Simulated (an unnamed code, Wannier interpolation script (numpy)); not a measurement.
# CuAu: Hall response under strain, part 2 of 2

How sensitive is the Hall response of CuAu to the lattice?

unnamed code; PBE, plane waves, spinors with spin–orbit coupling; Wannier interpolation.

So far. Step 7 (Interpolation on dense meshes): The model follows the run's bands within 1.5 eV of the Fermi energy to 17 meV r.m.s. and 47 meV at worst, inside the 50 and 400 meV that were set as limits. Step 7 (Interpolation on dense meshes): On the meshes from coarse to fine the spin Hall component z:xy at 100 K reads 322, 318 and 318 (hbar/e) S/cm. The last step changes it by under 1 %, so at the Fermi energy the sum has settled for this model.

## (8) Self-consistent run, the unnamed code

Level of this step: PBE plane-wave DFT on spinors with spin-orbit coupling, PAW potentials (unnamed code).

The cell is changed (volume strain -0.030, counted from the unstrained cell), and the chain is run anew.

The cell differs from the one that the last finished run ended in (a 4.426 → 4.525 Å, b 4.426 → 4.525 Å, c 4.426 → 4.525 Å, α 38.9 → 36.8°, β 38.9 → 36.8°, γ 38.9 → 36.8°).

Contents of input.yaml:

```yaml
crystal:
  lattice:
    - [1.42847952, 0.82473304, 4.2131762]
    - [-1.42847952, 0.82473304, 4.2131762]
    - [0.0, -1.64946607, 4.2131762]
  atoms:
    - { symbol: Cu, position: [0.5, 0.5, 0.5] }
    - { symbol: Au, position: [0.0, 0.0, 0.0] }
kpoints:
  mp_grid: { grid: [9, 9, 9] }
  band_path:
    path:
      - [0.0, 0.0, 0.0]
      - [0.5, 0.5, 0.5]
      - [0.8077877231, 0.1922122769, 0.5]
      - [0.4999999997, -0.1922122766, 0.1922122767]
      - [0.5000000003, 6.0e-10, 2.0e-10]
      - [0.0, 0.0, 0.0]
    npoints: 15
scf:
  occupations: { method: fermi_dirac, width: 0.05 }
  n_extra_bands: 16
  max_iter: 120
hamiltonian:
  xc: pbe
magnetization:
  noncollinear: true
  spin_orbit: true
output:
  write_bands: true
  eigenvalues: true
checkpoint:
  write: ck
```

Started as:

```console
$ dft run input.yaml --threads 4 --pin off --max-ram 9216MiB --backend cpu --events-out ev --progress --plain --runs-dir out
```

Numbers of over 12 decimals in the logs are rounded to 6 here.

Log:

```text
[...]
Crystal: 2 atoms, lattice volume = 29.782 Å³
Basis set: ecut = 420 eV, 585 PW (Γ), FFT grids on a1−a3, a2−a3, a3
Bands: 54, of which v1, the nominal top of the filled ones, is band 38 counted from 1 (37 counted from 0)
Symmetry: 12 space group operations + 12 with time reversal
[...]
k-points: 85 of 729
[...]
k-point 0: bands = [... 34 lower, 16.8691, 16.8691, 17.0929, 17.0929, 18.2511, 18.2511, 23.3119, 23.3119, ... 12 higher]
  k-point 1: bands = [... 34 lower, 16.4058, 16.4058, 16.9140, 16.9140, 19.3790, 19.3790, 23.4831, 23.4831, ... 12 higher]
  k-point 2: bands = [... 34 lower, 16.5108, 16.5108, 16.7427, 16.7427, 20.8825, 20.8825, 24.2952, 24.2952, ... 12 higher]
  k-point 84: bands = [... 34 lower, 16.0984, 16.0984, 16.4603, 16.4603, 16.6739, 16.6739, 31.0841, 31.0841, ... 12 higher]
[key lines of the parts left out:]
SCF converged after 11 iterations
Magnetization: |M| = 0.0000 μB,  M = (+0.0000, +0.0000, +0.0000) μB
Free energy (F): -19812.328342 eV
Fermi energy:    18.618835 eV
```

Wall time 8.2 s (4 threads of Intel Xeon Platinum 8488C (Sapphire Rapids), shared host); peak memory 0.72 GiB; 31 s of CPU time.

Numbers from this step:

* Fermi energy: 18.62 eV

The run, held to time reversal, converged; its Fermi energy lies at 18.62 eV on this program's zero.

## (9) Overlaps and projections

The Wannier step is made anew for this run.

Trial orbitals: Cu 4s, Cu 4p, Cu 3d, Au 6s, Au 6p and Au 5d (36 spinor functions). The windows are counted from the Fermi energy of the run before: outer to 41.1 eV above it, frozen to 3.0 eV.

input.yaml, the sections that differ from step 8:

```yaml
kpoints:
  mp_grid: { grid: [9, 9, 9] }
checkpoint:
  read: ck
output:
  wannier:
    kmesh: [6, 6, 6]
    projections:
      - { species: Cu, l: s, shell: 4 }
      - { species: Cu, l: p, shell: 4 }
      - { species: Cu, l: d, shell: 3 }
      - { species: Au, l: s, shell: 6 }
      - { species: Au, l: p, shell: 6 }
      - { species: Au, l: d, shell: 5 }
    seedname: w
    disentanglement: { window: [8.64, 59.72], frozen_window: [8.64, 21.62] }
# crystal, scf, hamiltonian, magnetization: as in step 8
```

Log:

```text
[...]
Crystal: 2 atoms, lattice volume = 29.782 Å³
Basis set: ecut = 420 eV, 585 PW (Γ), FFT grids on a1−a3, a2−a3, a3
Bands: 54, of which v1, the nominal top of the filled ones, is band 38 counted from 1 (37 counted from 0)
Symmetry: 12 space group operations + 12 with time reversal
[...]
k-points: 85 of 729
[...]
k-point 0: bands = [... 34 lower, 16.8691, 16.8691, 17.0929, 17.0929, 18.2511, 18.2511, 23.3119, 23.3119, ... 12 higher]
  k-point 1: bands = [... 34 lower, 16.4057, 16.4057, 16.9140, 16.9140, 19.3790, 19.3790, 23.4831, 23.4831, ... 12 higher]
  k-point 2: bands = [... 34 lower, 16.5108, 16.5108, 16.7427, 16.7427, 20.8825, 20.8825, 24.2952, 24.2952, ... 12 higher]
  k-point 84: bands = [... 34 lower, 16.0984, 16.0984, 16.4603, 16.4603, 16.6738, 16.6738, 31.0840, 31.0840, ... 12 higher]
[key lines of the parts left out:]
SCF converged after 3 iterations
Magnetization: |M| = 0.0000 μB,  M = (+0.0000, +0.0000, +0.0000) μB
Free energy (F): -19812.328342 eV
Fermi energy:    18.618820 eV
```

It took 28 s on 4 threads; peak memory 1.6 GiB; 83 s of CPU time.

The run wrote the overlaps, projections and energies for the next step.

## (10) Sums over the zone

The script again builds its own model from the overlaps and sums it.

Contents of berry.in:

```
seed = w
model = projections
fermi_energy = 18.61883
temperature = 100
threads = 4
electrons = 22
meshes = 18 18 18  36 36 36  54 54 54
reduce_mesh = true
outer_window = 8.64 57.40
frozen_window = 8.64 21.62
subspace_iterations = 15
spread_steps = 150
start = atomic
broadening = 0.2
bands_file = bands.tsv
path = 0 0 0  0.5 0.5 0.5  0.80778772 0.19221228 0.5  0.5 -0.19221228 0.19221228  0.5 6e-10 2e-10  0 0 0
check_window = 1.5
```

Started as:

```console
$ python berry.py berry.in
```

Log:

```text
Wannier interpolation of Berry-phase quantities

 bands 86, functions 36, k-points 216 (6 6 6), neighbours 8
 states in the outer window: 60 to 68; frozen: 22 to 26
 subspace: Omega_I = 24.1542 A^2 after 15 iterations; least singular value of the projections 7.04e-02; spread descent 68 steps; share on the trial orbitals 0.9925
 total spread 39.3179 A^2
   n      centre (A)                     spread (A^2)
   1    0.0000    0.0000    6.3198     1.3983
   2    0.0000    0.0000    6.3198     1.3983
   3    0.0000    0.0000    6.3198     1.7545
   4    0.0000    0.0000    6.3198     1.7545
   5    0.0000    0.0000    6.3198     1.6410
   6    0.0000    0.0000    6.3198     1.6410
[...]
sums are averaged over 24 operations of the point group (12 with time reversal)
 Fermi level of the model for 22 electrons at 100 K: 18.4615 eV (-157 meV from the typed one)

 bands on the path within 1.5 eV of the Fermi level: miss against the run's own, r.m.s. 25.8 meV, largest 68 meV (222 levels)
 model ready after 45 s

 anomalous Hall conductivity at the Fermi level (S/cm)
   mesh            T = 0: yz          zx          xy    |  T: yz          zx          xy       seconds   points summed
   18   18   18          0.0         0.0         0.0  |         0.0         0.0         0.0       6.1      5832
   36   36   36          0.0         0.0         0.0  |         0.0         0.0         0.0       6.9      6912
   54   54   54          0.0         0.0         0.0  |         0.0         0.0         0.0      18.1     18360
 mesh 18 18 18: spin Hall z:xy x:yz y:zx     284.1     274.9     265.2; orbital    -627.7    -795.7    -740.6; Nernst   0.000   0.000   0.000
 mesh 36 36 36: spin Hall z:xy x:yz y:zx     280.1     294.5     286.5; orbital    -642.0    -820.6    -763.9; Nernst   0.000   0.000   0.000
 mesh 54 54 54: spin Hall z:xy x:yz y:zx     280.9     296.1     287.6; orbital    -637.6    -808.6    -753.3; Nernst   0.000   0.000   0.000
 largest part removed by the averaging on the shifted mesh 18 18 18 (noise of model and mesh): ahc 0, shc 11, ohc 17

 at the Fermi level, T = 100 K: states below 22.003, density of states 0.706 /eV a cell
[...]
plasma energies xx yy zz (eV):    8.351    8.351    8.429
[...]
spin Hall conductivity ((hbar/e) S/cm); rows current, columns field
   x         6.6        0.0        0.0
             0.0       -6.6      296.1
             0.0     -287.6        0.0
   y         0.0       -6.6     -296.1
            -6.6        0.0        0.0
           287.6        0.0        0.0
   z         0.0      280.9        0.0
          -280.9        0.0        0.0
             0.0        0.0        0.0
 orbital (atom-centred) Hall conductivity ((hbar/e) S/cm); rows current, columns field
   x        -8.3        0.0        0.0
             0.0        8.3     -808.6
             0.0      753.3        0.0
   y         0.0        8.3      808.6
             8.3        0.0        0.0
          -753.3        0.0        0.0
   z         0.0     -637.6        0.0
           637.6        0.0        0.0
             0.0        0.0        0.0
[...]
done after 77 s
```

The job ended after 77 s (4 threads; peak memory 0.98 GiB; 3 min of CPU time).

Counting electrons on the dense mesh moves the Fermi energy by -157 meV from the typed one; the mesh and smearing of the self-consistent run and the miss of the model all enter. All sums of the script use the moved value.

The model follows the run's bands within 1.5 eV of the Fermi energy to 26 meV r.m.s. and 68 meV at worst, inside the 50 and 400 meV that were set as limits.

On the meshes from coarse to fine the spin Hall component z:xy at 100 K reads 284, 280 and 281 (hbar/e) S/cm. The last step changes it by under 1 %, so at the Fermi energy the sum has settled for this model.

## (11) Side by side

| run | spin Hall conductivity ((hbar/e) S/cm) | miss along the path near the Fermi energy, r.m.s. (eV) | core-minutes |
| --- | --- | --- | --- |
| unstrained | 276 | 0.0216 | 8.7 |
| axial strain -0.040 | 318 | 0.0172 | 8.6 |
| volume strain -0.030 | 281 | 0.0258 | 7.5 |

The runs together, line x:yz. Table of spin Hall conductivity, x:yz by shift of the Fermi energy, zero at the neutral filling; values in (hbar/e) S/cm:

| shift of the Fermi energy (eV) | unstrained | axial strain -0.040 | volume strain -0.030 |
| --- | --- | --- | --- |
| -1.50 | 1643 | 1408 | 1441 |
| -1.25 | 778 | 736 | 770 |
| -1.00 | 558 | 525 | 563 |
| -0.75 | 476 | 452 | 485 |
| -0.50 | 417 | 406 | 427 |
| -0.25 | 363 | 356 | 369 |
| 0.00 | 294 | 274 | 296 |
| 0.25 | 214 | 201 | 218 |
| 0.50 | 158 | 150 | 163 |
| 0.75 | 122 | 132 | 126 |
| 1.00 | 116 | 193 | 109 |
| 1.25 | 162 | 246 | 132 |
| 1.50 | 196 | 243 | 186 |

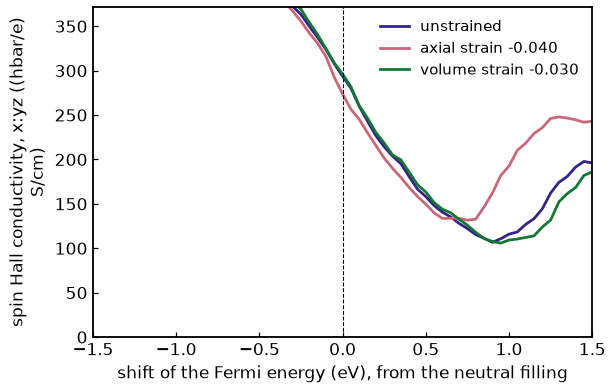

Spin Hall conductivity, x:yz, plotted against shift of the Fermi energy.

The three components z:xy, x:yz and y:zx, in (ħ/e) S/cm:

| run | z:xy | x:yz | y:zx |
| --- | --- | --- | --- |
| unstrained | 276 | 294 | 287 |
| axial strain -0.040 | 318 | 274 | 267 |
| volume strain -0.030 | 281 | 296 | 288 |

## (12) What came out

```json
{
 "spin Hall conductivity z:xy, unstrained": "276 (hbar/e) S/cm",
 "spin Hall conductivity z:xy, axial strain -0.040": "318 (hbar/e) S/cm",
 "spin Hall conductivity z:xy, volume strain -0.030": "281 (hbar/e) S/cm"
}
```

In words: The component that moves most, z:xy, spans 276 to 318 (ħ/e) S/cm over the 3 runs whose values stand. Atoms moved with the cell and were not relaxed. The key l_leaves_out is set in some of the runs alone, so the orbital Hall values in their logs rest on different operators. Axial strain changes the main axis by the stated share at fixed volume. Only the intrinsic part is computed; wherever there are carriers, scattering adds side-jump and skew parts of either sign. The cell comes from a database of computed structures and need not be a phase that has been made.

[Logs and program files are shortened in this print: banners, set-up blocks, solver, clock and traceback lines can be left out without a mark of their own.]

[Logs are printed without paths, hosts, clocks, repeated set-up lines and the standing remarks that a program may print on its own settings, such as how far it seeks lower states.]

[Hosts, paths, dates, database ids (printed as entryN), source tags and the programs' standing remarks are cut or masked in the printed files.]

[Where a cell is said to come from a database of computed structures, the database is the Materials Project.]

[Lattice constants of own cells that a recipe calls measured were typed without a cited source.]
